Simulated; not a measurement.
## Single-point calculation of SiC

- system: SiC (32 atoms in the cell)
- method: DFT LDA, scalar-relativistic, plane waves, PAW, no spin polarisation

The structure derives from a Materials Project entry. It belongs to a series of runs on one base structure; here: the perfect crystal in a cell of 32 atoms.

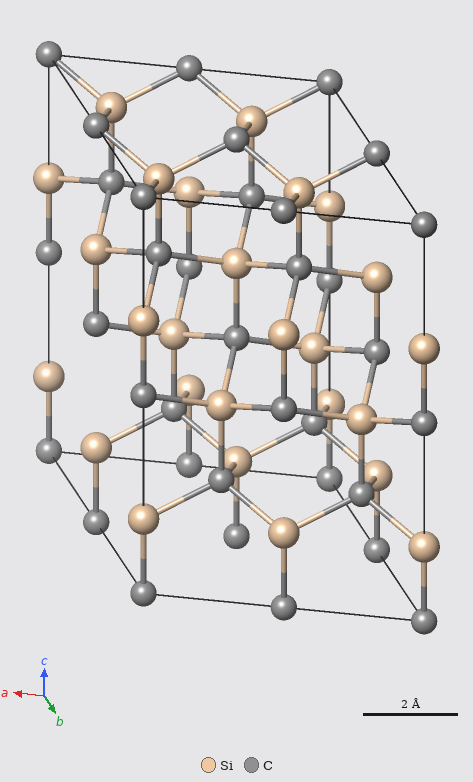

Fig. 1: The input geometry (ball-and-stick view of the cell of the calculation, seen at an oblique angle).

### The input
```yaml
crystal:
  lattice:
    - [6.116843597, -5.7e-09, 0.0]
    - [-3.0584217935, 5.2973419489, 0.0]
    - [0.0, 0.0, 10.0121483264]
  atoms:
    - { symbol: Si, position: [0.3333333333, 0.1666666667, 0.9378414617] }
    - { symbol: Si, position: [0.3333333333, 0.6666666667, 0.9378414617] }
    - { symbol: Si, position: [0.8333333333, 0.1666666667, 0.9378414617] }
    - { symbol: Si, position: [0.8333333333, 0.6666666667, 0.9378414617] }
    - { symbol: Si, position: [0.1666666667, 0.3333333333, 0.4378414617] }
    - { symbol: Si, position: [0.1666666667, 0.8333333333, 0.4378414617] }
    - { symbol: Si, position: [0.6666666667, 0.3333333333, 0.4378414617] }
    - { symbol: Si, position: [0.6666666667, 0.8333333333, 0.4378414617] }
    - { symbol: Si, position: [0.0, 0.5, 0.6879005816] }
    - { symbol: Si, position: [0.0, 0.0, 0.6879005816] }
    - { symbol: Si, position: [0.5, 0.5, 0.6879005816] }
    - { symbol: Si, position: [0.5, 0.0, 0.6879005816] }
    - { symbol: Si, position: [0.0, 0.0, 0.1879005816] }
    - { symbol: Si, position: [0.0, 0.5, 0.1879005816] }
    - { symbol: Si, position: [0.5, 0.0, 0.1879005816] }
    - { symbol: Si, position: [0.5, 0.5, 0.1879005816] }
    - { symbol: C, position: [0.3333333333, 0.1666666667, 0.7498077831] }
    - { symbol: C, position: [0.3333333333, 0.6666666667, 0.7498077831] }
    - { symbol: C, position: [0.8333333333, 0.1666666667, 0.7498077831] }
    - { symbol: C, position: [0.8333333333, 0.6666666667, 0.7498077831] }
    - { symbol: C, position: [0.1666666667, 0.3333333333, 0.2498077831] }
    - { symbol: C, position: [0.1666666667, 0.8333333333, 0.2498077831] }
    - { symbol: C, position: [0.6666666667, 0.3333333333, 0.2498077831] }
    - { symbol: C, position: [0.6666666667, 0.8333333333, 0.2498077831] }
    - { symbol: C, position: [0.5, 0.5, 0.5004491737] }
    - { symbol: C, position: [0.5, 0.0, 0.5004491737] }
    - { symbol: C, position: [0.0, 0.5, 0.5004491737] }
    - { symbol: C, position: [0.0, 0.0, 0.5004491737] }
    - { symbol: C, position: [0.0, 0.0, 0.0004491737] }
    - { symbol: C, position: [0.0, 0.5, 0.0004491737] }
    - { symbol: C, position: [0.5, 0.0, 0.0004491737] }
    - { symbol: C, position: [0.5, 0.5, 0.0004491737] }
basis:
  ecutwfc: 420
  xc_grid: 2
kpoints:
  mp_grid: { grid: [2, 2, 2], shift: [0.0, 0.0, 0.0] }
hamiltonian:
  xc: lda
scf:
  occupations: { method: gaussian, width: 0.01 }
output:
  forces: true
  stress: true
  eigenvalues: true
  write_density: true
  write_potential: true
  elf: true
  volumetric_format: npy
```

Hardware: 4 threads of Intel Xeon (Sapphire Rapids), 32 GiB of memory available, shared host.

Command:
```bash
dft run input.yaml --threads 4 --pin off --max-ram 8192MiB --backend cpu --events-out ev --progress --plain --runs-dir out
```

### Log
```
Engine: dft, x86_64-unknown-linux-gnu
Pseudopotentials: kind: paw
Pseudopotential: Si, paw, valence charge 4, recommended cutoff 420 eV (normal), Si.paw
Pseudopotential: C, paw, valence charge 4, recommended cutoff 420 eV (normal), C.paw
Functional definition: SPW92
  exchange = slater_x
  correlation = pw_c
Crystal: 32 atoms, lattice volume = 324.424 Å³
Basis set: ecut = 420 eV, 6339 PW (Γ), exchange–correlation on 90×90×144 points (8 copies of the dense FFT grid, shifted against one another)
Bands: 96, of which v1, the nominal top of the filled ones, is band 64 counted from 1 (63 counted from 0)
Symmetry: 48 space group operations
Space group: P63mc (ITA 186), of the structure as read, at distance tolerance 6.9e-5 Å
k-points: 4 of 8
Non-local potential: Si, projectors of the file, l = 0: 2, l = 1: 2, l = 2: 2
Non-local potential: C, projectors of the file, l = 0: 2, l = 1: 2, l = 2: 1
PAW form: soft (Blöchl's): semilocal exchange-correlation on the pseudo side does not see the compensation charge
PAW frozen core: Si, regenerated for the run's functional, and the local potential with it (the file was generated under x = pbe(κ = 0.804, μ = 0.2195149727645171), c = pbe(β = 0.06672455060314922))
PAW frozen core: C, regenerated for the run's functional, and the local potential with it (the file was generated under x = pbe(κ = 0.804, μ = 0.2195149727645171), c = pbe(β = 0.06672455060314922))
PAW one-centre angular grid: Si, 110 points (default); XC on 64 Gauss nodes
PAW one-centre angular grid: C, 110 points (default); XC on 64 Gauss nodes
Initial density: superposition of atomic densities (neutral atoms: chi_scale 0, normalization atom), corrected by the library's trained network
Initial wavefunctions: pseudopotential atomic-orbital guess
Functional: x = slater, c = lda
SCF iter   1: F=—  HF=-13634.232274 eV  |F-HF|=—  |Δ(HF+E_count)|=         —  Δρ=6.55e-3  dr2=1.14e-1  ethr=1.77e-3  ⟨swp⟩=6.0  Hψ=1728  notcnv=0  defer=43
preconditioner: auto → Resta (q_TF=auto, 2.337 Å⁻¹)  ε∞=4.8  [insulator: Δε(μ)=2.108 eV  Ē_g=11.939 eV  σ=0.010 eV  W_gap=1.00  n_scr=66 (ndim 8)  ℏωp=23.3 eV  f_vac=0.000  D(μ)=0.00/eV (n_scr^D=0)  ε∞_Penn≈4.8]
SCF iter   2: F=—  HF=-13634.202027 eV  |F-HF|=—  |Δ(HF+E_count)|=   3.02e-2  Δρ=3.20e-3  dr2=1.76e-2  ethr=8.94e-5  ⟨swp⟩=2.8  Hψ=694  notcnv=0  defer=96
SCF iter   3: F=—  HF=-13634.197106 eV  |F-HF|=—  |Δ(HF+E_count)|=   4.92e-3  Δρ=7.96e-4  dr2=1.15e-3  ethr=1.38e-5  ⟨swp⟩=3.0  Hψ=554  notcnv=0  defer=104
SCF iter   4: F=—  HF=-13634.196758 eV  |F-HF|=—  |Δ(HF+E_count)|=   3.49e-4  Δρ=7.06e-5  dr2=1.22e-5  ethr=8.95e-7  ⟨swp⟩=2.2  Hψ=539  notcnv=0  defer=104
SCF iter   5: F=—  HF=-13634.196918 eV  |F-HF|=—  |Δ(HF+E_count)|=   1.61e-4  Δρ=1.43e-5  dr2=1.03e-6  ethr=9.56e-9  ⟨swp⟩=2.5  Hψ=547  notcnv=0  defer=104
SCF iter   6: F=-13634.196918 eV  HF=-13634.196918 eV  |F-HF|=2.82e-8  |Δ(HF+E_count)|=   2.06e-7  Δρ=4.51e-6  dr2=7.08e-8  ethr=7.81e-11  ⟨swp⟩=17.8  Hψ=2952  notcnv=0
SCF 1 converged in 6 iterations: F = -13634.196918 eV  dr2 = 7.08e-8
  greatest PAW one-centre occupation: 0.637 electrons in one spin orbital (limit 2), on the C atom at site 23 (counted from 0), in its partial waves of l = 0
SCF converged after 6 iterations
Free energy (F): -13634.196918 eV
Harris-Foulkes:  -13634.196918 eV  (|F-HF|=2.82e-8)
Internal energy: -13634.196918 eV  (E = F + TS)
E sigma→0 (E₀):  -13634.196918 eV
Fermi energy:    10.677253 eV
--- Per-component energies (eV) ---
  E_band       = 462.268469
  E_kinetic    = 2194.013221
  E_local      = -1691.933648  (includes V_loc(G=0)·N_el)
  E_nonlocal   = 865.558533
  E_hartree    = 511.400612
  E_xc         = -1681.474875
  E_vxc        = -1757.852819  (∫ρ·V_xc dr)
  E_paw        = -9249.995315  (= ΣΔE_a)
  E_vpaw       = -170.319179  (= ΣTr[D̂ρ^β])
  E_aug_tail   = 0.000244  (compensation charges beyond the density's cutoff)
  E_ewald      = -4584.120301
  E_core_change = 2.354612  (= ΣΔE_core)
  E_smearing   = -0.000000  (= −TS)
  E_closure    = -0.000000  (closes the sum)
  Σ components = -13634.196918   (vs F -13634.196918, Δ=0.00e0)
--- Forces (eV/Å), atoms counted from 1 ---
  atom   1  Si    -0.00000000    -0.00000000     0.03931408
  atom   2  Si    -0.00000000    -0.00000000     0.03931408
  atom   3  Si    -0.00000000    -0.00000000     0.03931408
  atom   4  Si     0.00000000    -0.00000000     0.03931408
  atom   5  Si     0.00000000     0.00000000     0.03931408
  atom   6  Si     0.00000000     0.00000000     0.03931408
  atom   7  Si     0.00000000     0.00000000     0.03931408
  atom   8  Si     0.00000000     0.00000000     0.03931408
  atom   9  Si     0.00000000     0.00000000     0.03961730
  atom  10  Si     0.00000000     0.00000000     0.03961730
  atom  11  Si     0.00000000     0.00000000     0.03961730
  atom  12  Si     0.00000000     0.00000000     0.03961730
  atom  13  Si    -0.00000000    -0.00000000     0.03961730
  atom  14  Si    -0.00000000    -0.00000000     0.03961730
  atom  15  Si    -0.00000000    -0.00000000     0.03961730
  atom  16  Si    -0.00000000    -0.00000000     0.03961730
  atom  17  C      0.00000000    -0.00000000    -0.04471376
  atom  18  C      0.00000000    -0.00000000    -0.04471376
  atom  19  C     -0.00000000    -0.00000000    -0.04471376
  atom  20  C     -0.00000000    -0.00000000    -0.04471376
  atom  21  C     -0.00000000     0.00000000    -0.04471376
  atom  22  C     -0.00000000     0.00000000    -0.04471376
  atom  23  C     -0.00000000     0.00000000    -0.04471376
  atom  24  C      0.00000000     0.00000000    -0.04471376
  atom  25  C     -0.00000000    -0.00000000    -0.03420458
  atom  26  C      0.00000000    -0.00000000    -0.03420458
  atom  27  C     -0.00000000    -0.00000000    -0.03420458
  atom  28  C     -0.00000000    -0.00000000    -0.03420458
  atom  29  C      0.00000000     0.00000000    -0.03420458
  atom  30  C     -0.00000000     0.00000000    -0.03420458
  atom  31  C      0.00000000     0.00000000    -0.03420458
  atom  32  C      0.00000000     0.00000000    -0.03420458
  max |Σ_I F_I| component: 1.04e-4 eV/Å
--- Stress (GPa, compression-positive) ---
        0.638479      -0.000000       0.000000
        0.000000       0.638479       0.000000
        0.000000       0.000000      -0.734291
  P = ⅓ Tr σ = 0.1809 GPa (1.809 kbar)
--- Band table (eV) ---
  k-point 0: bands = ["-5.9727", "-4.7704", "-4.7321", "-2.4371", "-2.4371", "-2.4371", "-2.2744", "-1.8952", "-1.8952", "-1.8952", "-1.6156", "-1.6156", "-1.6156", "-0.8660", "-0.8660", "-0.8660", "0.8379", "0.9158", "0.9158", "0.9158", "1.2290", "1.2290", "1.2290", "2.5190", "2.5190", "2.5190", "2.9502", "2.9502", "2.9502", "4.5980", "4.5980", "4.5980", "5.1924", "5.2311", "5.4263", "5.4263", "5.4263", "6.2925", "6.2925", "6.2925", "7.1706", "7.1706", "7.1706", "7.2006", "7.2006", "7.2006", "7.3506", "7.3506", "7.3506", "7.9965", "7.9965", "7.9965", "8.4007", "8.4007", "8.4660", "8.4660", "8.4660", "8.8659", "8.8659", "9.0102", "9.0102", "9.5446", "9.5995", "9.5995", "11.7551", "11.7551", "11.7551", "11.8770", "11.8770", "11.8770", "13.7587", "13.7587", "13.7587", "14.3507", "14.3507", "14.3507", "14.7888", "14.8448", "14.8448", "14.8448", "15.3119", "15.3119", "15.3119", "15.3587", "15.9995", "16.1261", "16.5623", "16.5623", "16.5687", "16.5687", "16.7516", "16.7516", "16.7516", "17.0055", "17.1816", "17.1816"]
  k-point 1: bands = ["-5.6620", "-5.6620", "-3.3545", "-3.3545", "-2.2470", "-2.2470", "-2.2470", "-2.2470", "-2.2470", "-2.2470", "-1.2057", "-1.2057", "-1.2057", "-1.2057", "-1.2057", "-1.2057", "1.4246", "1.4246", "1.4246", "1.4246", "1.4246", "1.4246", "2.1455", "2.1455", "2.1455", "2.1455", "2.1455", "2.1455", "2.4137", "2.4137", "5.7288", "5.7288", "5.7288", "5.7288", "5.7288", "5.7288", "6.5299", "6.5299", "6.5299", "6.5299", "6.5299", "6.5299", "7.0525", "7.0525", "7.0525", "7.0525", "7.0525", "7.0525", "8.0250", "8.0250", "8.0250", "8.0250", "8.0250", "8.0250", "8.0564", "8.0564", "8.5458", "8.5458", "8.5458", "8.5458", "9.3908", "9.3908", "9.3908", "9.3908", "12.1624", "12.1624", "12.1624", "12.1624", "12.1624", "12.1624", "13.7487", "13.7487", "13.7487", "13.7487", "13.7487", "13.7487", "14.9934", "14.9934", "15.7346", "15.7346", "15.7346", "15.7346", "15.7346", "15.7346", "16.4818", "16.4818", "16.6441", "16.6441", "16.6441", "16.6441", "16.8573", "16.8573", "16.8573", "16.8573", "16.8573", "16.8573"]
  k-point 2: bands = ["-4.8836", "-4.8836", "-3.7234", "-3.7234", "-3.6785", "-3.6785", "-2.8851", "-2.8851", "-1.9222", "-1.9222", "-1.8543", "-1.8543", "-1.3940", "-1.3940", "-0.5098", "-0.5098", "1.7882", "1.7882", "2.2814", "2.2814", "2.4218", "2.4218", "2.6892", "2.6892", "3.6574", "3.6574", "4.1536", "4.1536", "4.2750", "4.2750", "4.3295", "4.3295", "4.6815", "4.6815", "4.8674", "4.8674", "4.9626", "4.9626", "5.8459", "5.8459", "6.3029", "6.3029", "6.3939", "6.3939", "6.4801", "6.4801", "6.9637", "6.9637", "6.9739", "6.9739", "7.1120", "7.1120", "7.4261", "7.4261", "7.5955", "7.5955", "7.9077", "7.9077", "7.9488", "7.9488", "8.7512", "8.7512", "9.0488", "9.0488", "13.1670", "13.1670", "13.3225", "13.3225", "13.8405", "13.8405", "14.0171", "14.0171", "14.3823", "14.3823", "14.6291", "14.6291", "15.6802", "15.6802", "16.0134", "16.0134", "16.2831", "16.2831", "16.3620", "16.3620", "17.3052", "17.3052", "17.3103", "17.3103", "17.3219", "17.3219", "17.3885", "17.3885", "17.6218", "17.6218", "18.0873", "18.0873"]
  k-point 3: bands = ["-4.5817", "-4.5817", "-4.5817", "-4.5817", "-2.6217", "-2.6217", "-2.6217", "-2.6217", "-2.3730", "-2.3730", "-2.3730", "-2.3730", "-0.9589", "-0.9589", "-0.9589", "-0.9589", "2.1725", "2.1725", "2.1725", "2.1725", "3.0274", "3.0274", "3.0274", "3.0274", "3.1382", "3.1382", "3.1382", "3.1382", "4.7647", "4.7647", "4.7647", "4.7647", "4.8926", "4.8926", "4.8926", "4.8926", "5.3047", "5.3047", "5.3047", "5.3047", "6.0289", "6.0289", "6.0289", "6.0289", "6.0547", "6.0547", "6.0547", "6.0547", "7.3307", "7.3307", "7.3307", "7.3307", "7.9198", "7.9198", "7.9198", "7.9198", "8.3081", "8.3081", "8.3081", "8.3081", "8.6716", "8.6716", "8.6716", "8.6716", "13.4096", "13.4096", "13.4096", "13.4096", "13.4928", "13.4928", "13.4928", "13.4928", "15.1505", "15.1505", "15.1505", "15.1505", "15.3134", "15.3134", "15.3134", "15.3134", "16.3724", "16.3724", "16.3724", "16.3724", "16.5153", "16.5153", "16.5153", "16.5153", "17.9535", "17.9535", "17.9535", "17.9535", "17.9963", "17.9963", "17.9963", "17.9963"]
```

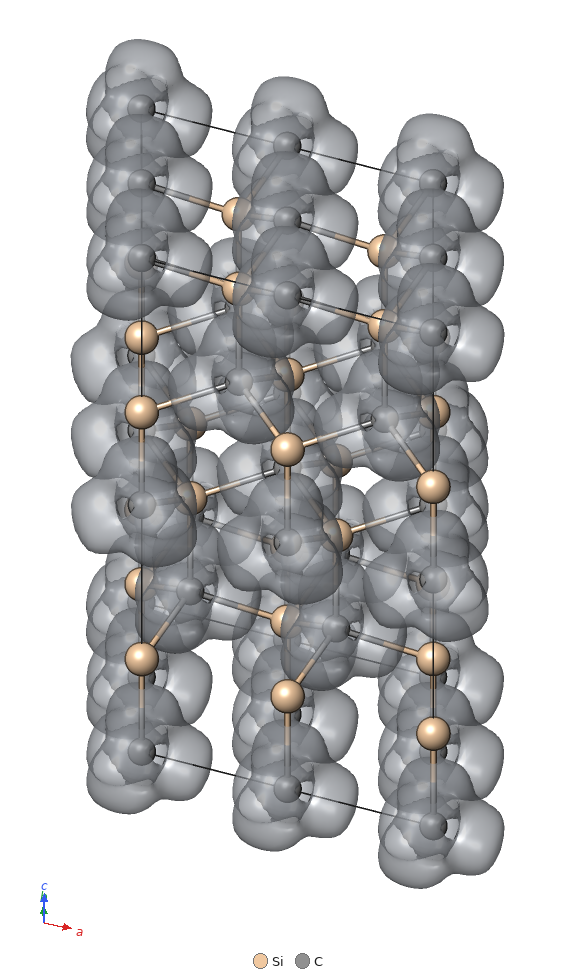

Fig. 2: Isosurface of the electron localisation function at 0.7 (grey), seen at an oblique angle. Core shells and regions of very low density are left out. Sticks mark near contacts. The outline is the calculation cell. Profiles from the grid: Si–C (1.87 Å): the ELF peaks at about 0.95 between the atoms, which marks localised, shared-pair bonding. The fields are those of the smooth PAW valence density.

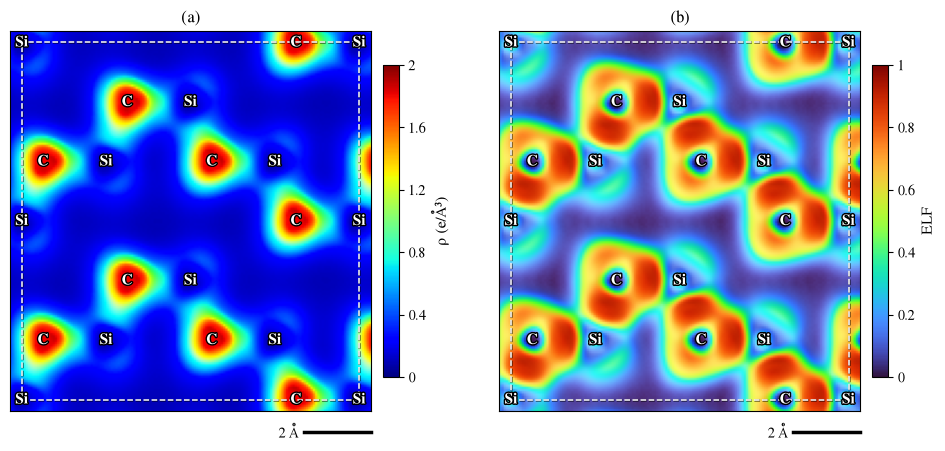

Fig. 3: (a) valence electron density; (b) ELF on the (110) plane of the calculation cell. The plane passes through Si and C nuclei. Si–C (1.87 Å): the density is about 0.9 e/Å³ at the midpoint; the ELF peaks at about 0.95 between the atoms, which marks a covalent bond. Away from the nuclei the density in this plane falls to 0.05 e/Å³ at its lowest.

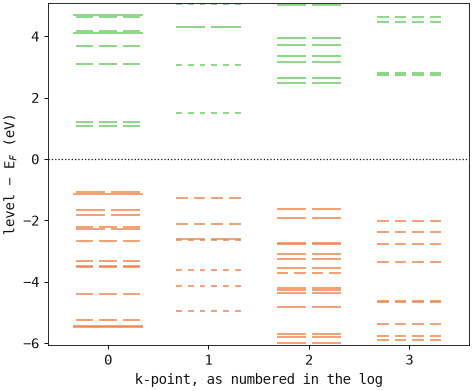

Fig. 4: Kohn–Sham levels near the Fermi level (dotted) at the few k-points that the log prints; levels within 0.02 eV of each other stand side by side. Among these points the highest filled and lowest empty levels are 2.16 eV apart, which is the gap on the mesh.

### Summary

| quantity | value |
| --- | --- |
| outcome | converged |
| space group (tolerance 0.01 Å) | P6₃mc (186) |
| electrons treated | 128 |
| free energy | −13634.1969 eV |
| Fermi energy | 10.677 eV |
| gap on the k-point mesh | 2.16 eV |
| pressure | 0.18 GPa |
| largest force (length of the vector) | 0.045 eV/Å |
| wall time | 1.6 s (CPU time 5.5 s) |
| peak memory | 0.96 GiB |
